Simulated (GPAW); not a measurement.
**Energy-loss spectra of GaN at finite momentum**

Wanted: the plasmon energy of GaN and how it moves with q. The cell comes from an older database entry, whose edges can differ from later determinations, mostly by under a per cent.

Method: DFT, LDA, plane-wave PAW (GPAW data sets), scalar-relativistic, RPA, finite momentum transfer, in GPAW 26.7.0.

The database entry behind the starting cell differs from later determinations by our own check (about 0.3 % short, ideal inner coordinate), so it need not match the best structure at ambient conditions.

### 1. Set-up

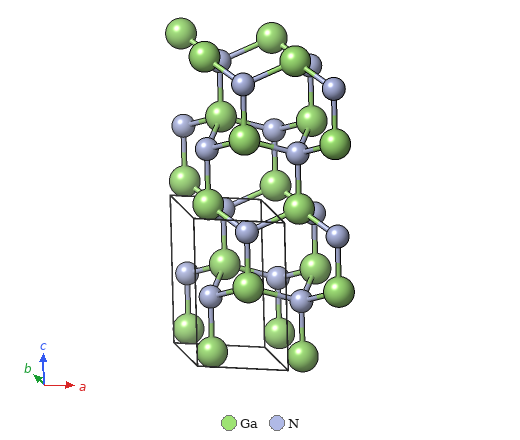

The cell as given, slightly off an axis (gallium green, nitrogen light blue). 2×2×2 cells are drawn. Some periodic images of atoms are drawn too.

As a file:

```cif
data_structure
_symmetry_space_group_name_H-M 'P6_3mc'
_symmetry_Int_Tables_number 186
_cell_length_a 3.1800
_cell_length_b 3.1800
_cell_length_c 5.1660
_cell_angle_alpha 90.000
_cell_angle_beta 90.000
_cell_angle_gamma 120.000
_cell_volume 45.24
loop_
_atom_site_label
_atom_site_type_symbol
_atom_site_symmetry_multiplicity
_atom_site_Wyckoff_symbol
_atom_site_fract_x
_atom_site_fract_y
_atom_site_fract_z
_atom_site_occupancy
Ga1 Ga 2 b 0.66667 0.33333 0.50000 1
N1 N 2 b 0.66667 0.33333 0.87500 1
```

### 2. Bands for the response

The response needs many more empty bands than the density does.

This step: DFT, LDA, plane-wave PAW (GPAW data sets), scalar-relativistic, bands at fixed density (GPAW 26.7.0).

File nscf.py:

```python
from ase.dft.bandgap import bandgap
from gpaw import GPAW, FermiDirac

calc = GPAW('gs.gpw').fixed_density(kpts={'size': (12, 12, 6), 'gamma': True}, nbands=49, convergence={'bands': 43},
                                    occupations=FermiDirac(0.001), txt='nscf.txt')
print('gap (eV)', bandgap(calc, output=None)[0])
print('direct gap (eV)', bandgap(calc, direct=True, output=None)[0])
print('top band over the Fermi level (eV)', min(calc.get_eigenvalues(kpt=k)[42] for k in range(len(calc.get_ibz_k_points()))) - calc.get_fermi_level())
calc.write('full.gpw', mode='all')
```

Run with:

```bash
$ OMP_NUM_THREADS=1 python nscf.py
```

Numbers of over 12 decimals in the logs are rounded to 6 here.

Output:

```text
Diagonalizing LCAO Hamiltonian
Converting LCAO to pw mode
convergence criteria:
- Maximum integral of absolute [eigenst]ate change: 4e-08 eV^2 / valence electron
maximum number of iterations: 150

SCF iterations
|iter     |      energy | eigst |  dens |
|iter:   1||             | +3.73 |       |
|iter:   2||             | +2.36 |       |
|iter:   3||             | +1.16 |       |
[...]
|iter:   9||             | -5.94 |       |
|iter:  10||             | -6.99 |       |
|iter:  11||             | -7.66c|       |
SCF steps: 11
  __  _  _
 | _ |_)|_||  |
 |__||  | ||/\| - 26.7.0

Versions:
  Python: 3.12.14
  ASE:    3.29.0
  Numpy:  2.5.5
  Scipy:  1.18.1
  Libxc:  7.0.0

Input parameters:
  mode=PW(ecut=500.0),
  convergence={'bands': 43},
  gpts=array([18, 18, 27]),
  kpts=MonkhorstPack(size=(12, 12, 6), gamma=True),
  maxiter=150,
  nbands=49,
  occupations=Occupations(name='fermi-dirac', width=0.001, fixmagmom=False),
  parallel={},
  xc=XC(name='LDA')

--- standard output ---
gap (eV) 1.969500
direct gap (eV) 1.969500
top band over the Fermi level (eV) 36.487122
```

Wall time 1.7 min (1 thread of Arm Neoverse V2, shared host); peak memory 0.26 GiB.

Read-outs, printed or worked out from the files:

* gap on the k-mesh: 1.969 eV
* direct gap on the mesh: 1.969 eV

### 3. Loss at finite momentum

The inverse dielectric function at finite momentum is what electrons and inelastic X-rays measure.

This step: DFT, LDA, plane-wave PAW (GPAW data sets), scalar-relativistic, RPA, finite momentum transfer (GPAW 26.7.0).

File eels.py:

```python
import numpy as np
from gpaw.response.df import DielectricFunction

df = DielectricFunction('full.gpw', frequencies={'type': 'nonlinear', 'domega0': 0.03, 'omega2': 8},
                        ecut=50,
                        eta=0.15,
                        nbands=43,
                        txt='df.txt')
for i, q_c in enumerate([[0.0833333333, 0.0000000000, 0.0000000000], [0.1666666667, 0.0000000000, 0.0000000000], [0.2500000000, 0.0000000000, 0.0000000000], [0.3333333333, 0.0000000000, 0.0000000000], [0.4166666667, 0.0000000000, 0.0000000000]]):
    df.get_eels_spectrum(xc='RPA', q_c=np.array(q_c), filename=f'eels_{i}.csv')
```

Run with:

```bash
$ OMP_NUM_THREADS=1 python eels.py
```

Output:

```text
Using integrator: PointIntegrator
NonLinearFrequencyDescriptor(from 0.000 to 55.235 eV, 478 points)
Nonperiodic BCs:  [False False False]
Using integrator: PointIntegrator
NonLinearFrequencyDescriptor(from 0.000 to 55.235 eV, 478 points)
Nonperiodic BCs:  [False False False]

Calculating chi0 body with:
    Ground state adapter containing:
    Number of spins: 1
    Number of kpoints: 864
    Number of irreducible kpoints: 100
    Number of completely occupied states: 8
    Number of partially occupied states: 8

    Linear response parametrization:
    q_c: [0.0833333333, 0.0, 0.0]
    Number of frequency points: 478
    Planewave cutoff: 50.0
    Number of bands: 43
    Number of planewaves: 35
    Broadening (eta): 0.15

Integrating chi0 body.

Symmetries of q_c:
    Direct symmetries (Uq -> q): 2
    Indirect symmetries (TUq -> q): 0
In total 2 allowed symmetries.

468 groups of equivalent kpoints. 45.833333% reduction.

Integral kind: spectral function
```

Wall time 1.9 min (1 thread); peak memory 0.23 GiB.

Numbers from this step:

| Item | Value |
| --- | --- |
| centre of weight of the strongest loss peak in the window | 21.41 eV |

The loss function −Im 1/ε(q,E) has structure finer than the step of the table below, so its rows give means over 5 eV, whole bins alone (the curve runs from 0 to 36 eV). Peaks (eV: height): q = 0.19 Å⁻¹ 21.6: 2.96; q = 0.38 Å⁻¹ 22.3: 2.54; q = 0.57 Å⁻¹ 22.7: 2.22; q = 0.76 Å⁻¹ 23.2: 1.76; q = 0.95 Å⁻¹ 22.2: 1.45, 26.9: 1.36.

The momentum lies along (0.87, 0.50, 0.00); shown as far as the bands summed reach, 36 eV. Loss function −Im 1/ε(q,E) against energy loss; means over each step:

```
energy loss (eV)  q = 0.19 Å⁻¹  q = 0.38 Å⁻¹  q = 0.57 Å⁻¹  q = 0.76 Å⁻¹  q = 0.95 Å⁻¹
               5        0.0591        0.0514        0.0412        0.0332        0.0265
              10         0.192         0.184         0.170         0.158         0.149
              15         0.440         0.455         0.471         0.477         0.470
              20          2.11          1.86          1.53          1.24         0.978
              25          1.31          1.40          1.45          1.38          1.22
              30         0.413         0.462         0.555         0.680         0.816
```

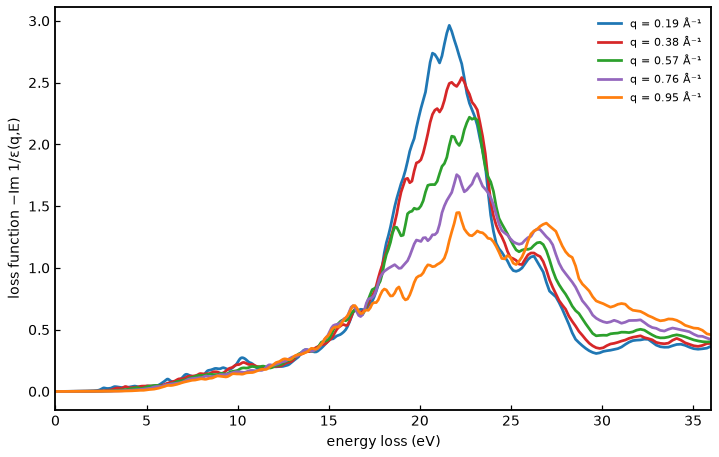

Loss function −Im 1/ε(q,E) against energy loss.

### 4. Results

| Property | Result |
| --- | --- |
| centre of weight of the strongest loss peak in the window (loss at finite momentum, q = 0.19 per Å) | 21.4 eV |

At q = 0.19 Å⁻¹ the loss function has distinct maxima near 21.6 eV and 26.2 eV. Loss at finite momentum: the centre of weight of the main loss peak, taken over the points above half height, moves from 21.4 eV at q = 0.19 Å⁻¹ to 23.1 eV at 0.76 Å⁻¹. Heights and fine structure depend on the k-mesh and the broadening typed. The window ends at 36 eV, and stronger loss can lie above it. Excitons are missing, and the LDA gap sets the onset of loss too low as a rule.

[Machine, clock and banner lines and Python warnings are left out of the logs.]

[Logs are printed without paths, hosts, clocks, repeated set-up lines and the standing remarks that a program may print on its own settings, such as how far it seeks lower states.]

[Hosts, paths, dates, database ids (printed as entryN), source tags and the programs' standing remarks are cut or masked in the printed files.]
